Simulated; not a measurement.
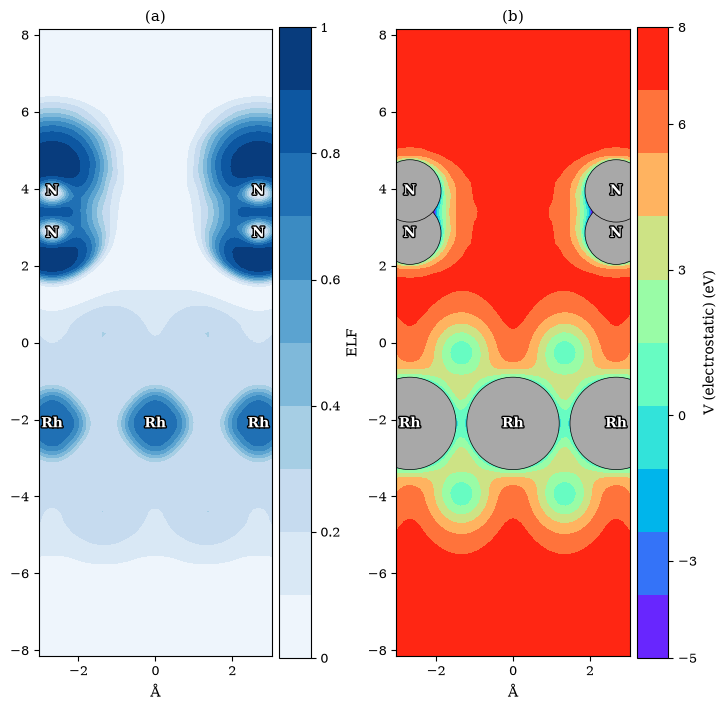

Figure 1: Rh₆N (slab). (a) electron localisation function; (b) electrostatic potential energy of an electron on the (100) plane of the calculation cell, a cut from vacuum to vacuum. Grey discs cover the atomic cores in the potential map.

Not relaxed (largest force 0.4 eV/Å); computed without spin polarisation.

The calculation used DFT PBE+D3(BJ), scalar-relativistic, plane waves, PAW.

In a PAW calculation such maps are meaningful between the atoms, not at the nuclei.

Input

```
crystal:
  lattice:
    - [5.3647949778, 0.0, 0.0]
    - [0.0, 5.3647949778, 0.0]
    - [0.0, 0.0, 22.4873114942]
  atoms:
    - { symbol: Rh, position: [0.25, 0.25, 0.1778780892] }
    - { symbol: Rh, position: [0.25, 0.75, 0.1778780892] }
    - { symbol: Rh, position: [0.75, 0.25, 0.1778780892] }
    - { symbol: Rh, position: [0.75, 0.75, 0.1778780892] }
    - { symbol: Rh, position: [0.0, 0.0, 0.2598716237] }
    - { symbol: Rh, position: [0.0, 0.5, 0.2598716237] }
    - { symbol: Rh, position: [0.5, 0.0, 0.2598716237] }
    - { symbol: Rh, position: [0.5, 0.5, 0.2598716237] }
    - { symbol: Rh, position: [0.25, 0.25, 0.3418510699] }
    - { symbol: Rh, position: [0.25, 0.75, 0.3418510699] }
    - { symbol: Rh, position: [0.75, 0.25, 0.3418510699] }
    - { symbol: Rh, position: [0.75, 0.75, 0.3418510699] }
    - { symbol: "N", position: [0.5, 0.5, 0.4797065891] }
    - { symbol: "N", position: [0.5, 0.5, 0.5286230636] }
basis:
  ecutwfc: 420
kpoints:
  mp_grid: { grid: [5, 5, 1] }
hamiltonian:
  xc: pbe
  dispersion: d3bj
scf:
  occupations: { method: gaussian, width: 0.1 }
output:
  forces: true
  eigenvalues: true
  write_density: true
  write_potential: true
  elf: true
  volumetric_format: npy
efield:
  axis: 3
  dipole_correction: true
  ramp_width: 0.04
```

Run with:

```sh
dft run input.yaml --threads 2 --pin off --max-ram 6144MiB --backend cpu --events-out ev --progress --plain --runs-dir out
```

Describe what can be read from this map.

Answer.
- The plane passes through Rh and N nuclei.
- N–N (1.10 Å): the ELF peaks at about 0.85 between the atoms.
- The features right at Rh lie inside the PAW spheres, where the map follows smoothed inner orbitals and isn't to be read closely.
- Outside the cores the potential energy rises away from the atoms and is highest in the vacuum; its zero is arbitrary.

Run time: the PBE+D3(BJ) single point behind this (14 atoms in its input) took 34 s of wall time on 2 threads of Intel Xeon Platinum 8259CL (Skylake/Cascade Lake), with a peak memory of 1.3 GiB. The host was shared with other jobs. The program was a development build.
